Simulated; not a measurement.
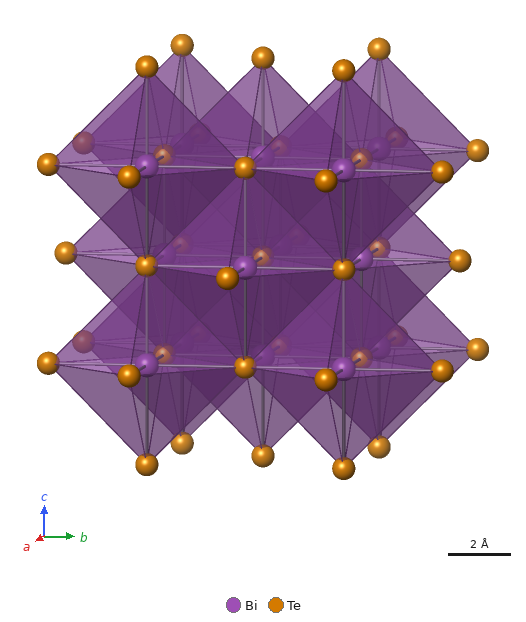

Fig. 1: The structure (polyhedral view of the cell 4 times as large as that of the calculation, set on its symmetry axes, seen slightly off an axis; polyhedra are completed across the faces of the cell).

## Single-point calculation, with input and output: BiTe

- system: BiTe (Fm-3m, 2 atoms in the cell)
- method: DFT r2SCAN, scalar-relativistic, plane waves, PAW, no spin polarisation

The structure derives from an entry of the Crystallography Open Database.

Input file:
```yaml
crystal:
  lattice:
    - [0.0, 3.235, 3.235]
    - [3.235, 0.0, 3.235]
    - [3.235, 3.235, 0.0]
  atoms:
    - { symbol: Bi, position: [0.0, 0.0, 0.0] }
    - { symbol: Te, position: [0.5, 0.5, 0.5] }
basis:
  ecutwfc: 500
  fft_grid_basis: typed
kpoints:
  mp_grid: { grid: [8, 8, 8] }
hamiltonian:
  xc: r2scan
  pseudopotentials: { kind: paw }
scf:
  occupations: { method: gaussian, width: 0.05 }
  n_extra_bands: 6
output:
  forces: true
  stress: false
  eigenvalues: true
  bader: false
  write_density: false
  volumetric_format: npy
  band_densities:
    - { e_range: [-0.25, 0.25] }
    - { e_range: [-1.2, 0.0] }
    - { e_range: [0.0, 1.2] }
    - { e_range: [-6.01, -1.62] }
    - { e_range: [-14.19, -8.27] }
    - { e_range: [-24.05, -23.96] }
  dos:
    e_range: [-30, 8]
    de: 0.02
    method: { smearing: { sigma: 0.03, scheme: gaussian } }
    projected: { site_lists: { Bi: [Bi], Te: [Te] } }
checkpoint:
  read: start.run
  write: ck
  compress: false
  write_wavefunctions: false
  write_every: 100000
```

Machine: 1 thread of Arm Neoverse N1, 98 GiB of memory available, shared host.

Launch command:
```bash
dft run input.yaml --threads 1 --pin off --max-ram 2560MiB --backend cpu --events-out ev --progress --plain --runs-dir out
```

Output:
```
scf.n_extra_bands = 6 over 16 filled bands (N_el = 31.0): the run solves 22 bands
Engine: dft, aarch64-unknown-linux-gnu
Pseudopotentials: kind: paw
Pseudopotential: Bi, paw, valence charge 15, recommended cutoff 500 eV (meta_gga), Bi.paw
Pseudopotential: Te, paw, valence charge 16, recommended cutoff 500 eV (meta_gga), Te.paw
Functional definition: r2SCAN
  parameter k0 = 0.174
  parameter k1 = 0.065
  parameter a1 = 4.9479
  exchange = r2scan_x(k0 = k0, k1 = k1, a1 = a1)
  correlation = r2scan_c
Crystal: 2 atoms, lattice volume = 67.710 Å³
Basis set: ecut = 500 eV, 1759 PW (Γ), exchange–correlation on 144×144×144 points (64 copies of the dense FFT grid, shifted against one another)
Bands: 22, of which v1, the nominal top of the filled ones, is band 16 counted from 1 (15 counted from 0)
Symmetry: 48 space group operations
Space group: Fm-3m (ITA 225), of the structure as read, at distance tolerance 4.1e-5 Å
k-points: 29 of 512
Non-local potential: Bi, projectors of the file, l = 0: 2, l = 1: 2, l = 2: 2, l = 3: 2
Non-local potential: Te, projectors of the file, l = 0: 2, l = 1: 2, l = 2: 2, l = 3: 2
PAW form: soft (Blöchl's): semilocal exchange-correlation on the pseudo side does not see the compensation charge
PAW frozen core: Bi, regenerated for the run's functional (the file was generated under x = pbe(κ = 0.804, μ = 0.2195149727645171), c = pbe(β = 0.06672455060314922))
PAW frozen core: Te, regenerated for the run's functional (the file was generated under x = pbe(κ = 0.804, μ = 0.2195149727645171), c = pbe(β = 0.06672455060314922))
PAW one-centre angular grid: Bi, 590 points (default); XC on 160 Gauss nodes
PAW one-centre angular grid: Te, 590 points (default); XC on 160 Gauss nodes
Initial density: read from a saved state, or passed on in memory by an earlier SCF of this step, an earlier step, the calling program or the single point that the run made first
Stability of the state it starts from, as read at its close in the unpolarized treatment: not read negative (Ritz values of 1 − χ₀K, real part plus size of imaginary part, from 0.89 to 0.92, by its mixing steps under the symmetry group of the SCF that read it)
Initial wavefunctions: pseudopotential atomic-orbital guess
Functional: x = r2scan, c = r2scan; τ floored in thin density (d = 2e-4 eV/Å³)
iter 1 solved again at ethr=4.39e-8 eV; its pass at ethr=3.10e-3 eV (dr2=1.36e-5 eV) is discarded
SCF iter   1: F=—  HF=-19405.997930 eV  |F-HF|=—  |Δ(HF+E_count)|=         —  Δρ=2.42e-6  dr2=3.74e-9  dr2_τ=1.03e-10  ethr=4.39e-8  ⟨swp⟩=4.0  Hψ=5711  notcnv=0
preconditioner: auto → LDOS  [insulator: Δε(μ)=0.066 eV  Ē_g=11.512 eV  σ=0.050 eV  W_gap=0.60  n_scr=14 (ndim 8)  ℏωp=15.0 eV  f_vac=0.014  D(μ)=2.08/eV (n_scr^D=14)  ε∞_Penn≈2.7  β→1.0]
SCF iter   2: F=-19405.997930 eV  HF=-19405.997930 eV  |F-HF|=9.09e-10  |Δ(HF+E_count)|=   2.11e-7  Δρ=1.09e-6  dr2=1.17e-9  dr2_τ=8.91e-12  ethr=1.21e-11  ⟨swp⟩=8.3  Hψ=3395  notcnv=0
SCF 1 converged in 2 iterations: F = -19405.997930 eV  dr2 = 1.17e-9
  greatest PAW one-centre occupation: 0.997 electrons in one spin orbital (limit 2), on the Te atom at site 1 (counted from 0), in its partial waves of l = 2
SCF converged after 2 iterations
Free energy (F): -19405.997930 eV
Harris-Foulkes:  -19405.997930 eV  (|F-HF|=9.09e-10)
Internal energy: -19405.995330 eV  (E = F + TS)
E sigma→0 (E₀):  -19405.996630 eV
Entropy (-TS):   -0.002600 eV (-1.300 meV/atom)
Fermi energy:    9.775901 eV
--- Per-component energies (eV) ---
  E_band       = -387.086229
  E_kinetic    = 480.278740
  E_local      = -2762.324679  (includes V_loc(G=0)·N_el)
  E_nonlocal   = 251.197647
  E_hartree    = 1290.341012
  E_xc         = -255.639074
  E_vxc        = -267.703090  (∫ρ·V_xc dr)
  E_paw        = -15374.853368  (= ΣΔE_a)
  E_vpaw       = -686.888299  (= ΣTr[D̂ρ^β])
  E_aug_tail   = -0.000284  (compensation charges beyond the density's cutoff)
  E_vtau       = 17.673754  (kinetic-family band-sum trace: ∫τ·v_τ [+ j·A + Jᵃ·Aᵃ] dr)
  E_ewald      = -3036.155726
  E_core_change = 1.160403  (= ΣΔE_core)
  E_smearing   = -0.002600  (= −TS)
  E_closure    = 0.000000  (closes the sum)
  Σ components = -19405.997930   (vs F -19405.997930, Δ=0.00e0)
--- Forces (eV/Å), atoms counted from 1 ---
  atom   1  Bi    -0.00000000     0.00000000    -0.00000000
  atom   2  Te     0.00000000     0.00000000     0.00000000
  max |Σ_I F_I| component: 1.99e-29 eV/Å
--- Band table (eV; the first three rows and the last of 29) ---
  k-point 0: bands = ["-28.4933", "-28.4933", "-28.4907", "-28.4907", "-28.4907", "-14.2246", "-14.2246", "-14.2217", "-14.2217", "-14.2217", "-4.3802", "1.4768", "6.9598", "6.9598", "6.9598", "12.0106", "12.0106", "12.0106", "14.7864", "14.7864", "14.7864", "16.5418"]
  k-point 1: bands = ["-28.4932", "-28.4932", "-28.4906", "-28.4906", "-28.4906", "-14.2254", "-14.2254", "-14.2215", "-14.2208", "-14.2208", "-4.2326", "1.0844", "7.0121", "7.0121", "7.1473", "11.4168", "11.4569", "11.4569", "14.6373", "15.0763", "15.0763", "17.4204"]
  k-point 2: bands = ["-28.4932", "-28.4932", "-28.4905", "-28.4904", "-28.4904", "-14.2277", "-14.2277", "-14.2208", "-14.2183", "-14.2183", "-3.7959", "0.1372", "7.1782", "7.1782", "7.5273", "10.3732", "10.4209", "10.4209", "14.9534", "15.9050", "15.9050", "19.1879"]
  k-point 28: bands = ["-28.4934", "-28.4929", "-28.4903", "-28.4903", "-28.4897", "-14.2367", "-14.2254", "-14.2183", "-14.2183", "-14.2110", "-1.9426", "-1.5179", "4.5008", "4.5008", "8.0353", "9.5177", "13.9399", "13.9399", "15.2448", "15.2448", "19.8910", "20.1604"]
--- Band densities, each state counted as filled ---
  window                                       electrons  max residual (eV)  cut levels
  e_range: [-0.25, 0.25]                        0.562500             4.7e-4           0
  e_range: [-1.2, 0]                            1.054688             2.2e-6           0
  e_range: [0, 1.2]                             1.406250             4.7e-4           0
  e_range: [-6.01, -1.62]                       6.000000             2.2e-6           0
  e_range: [-14.19, -8.27]                      4.000000             2.3e-6           0
  e_range: [-24.05, -23.96]                    10.000000             2.3e-6           0
```

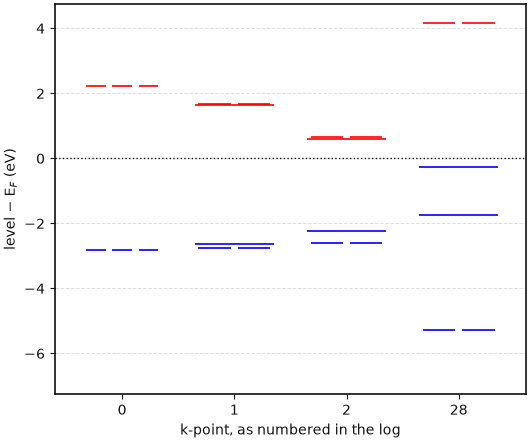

Fig. 2: Kohn–Sham levels near the Fermi level (dotted) at the few k-points that the log prints; levels within 0.02 eV of each other stand side by side. The system is metallic on the full mesh.

Key numbers:

- outcome: converged
- space group (tolerance 0.01 Å): Fm-3m (225)
- electrons treated: 31
- free energy: −19405.9979 eV
- Fermi energy: 9.776 eV
- gap on the k-point mesh: none (metallic)
- largest force (length of the vector): under 0.001 eV/Å
- wall time: 13 s
- peak memory: 0.55 GiB

Notes:

Spin–orbit coupling is left out, which matters for Bi.
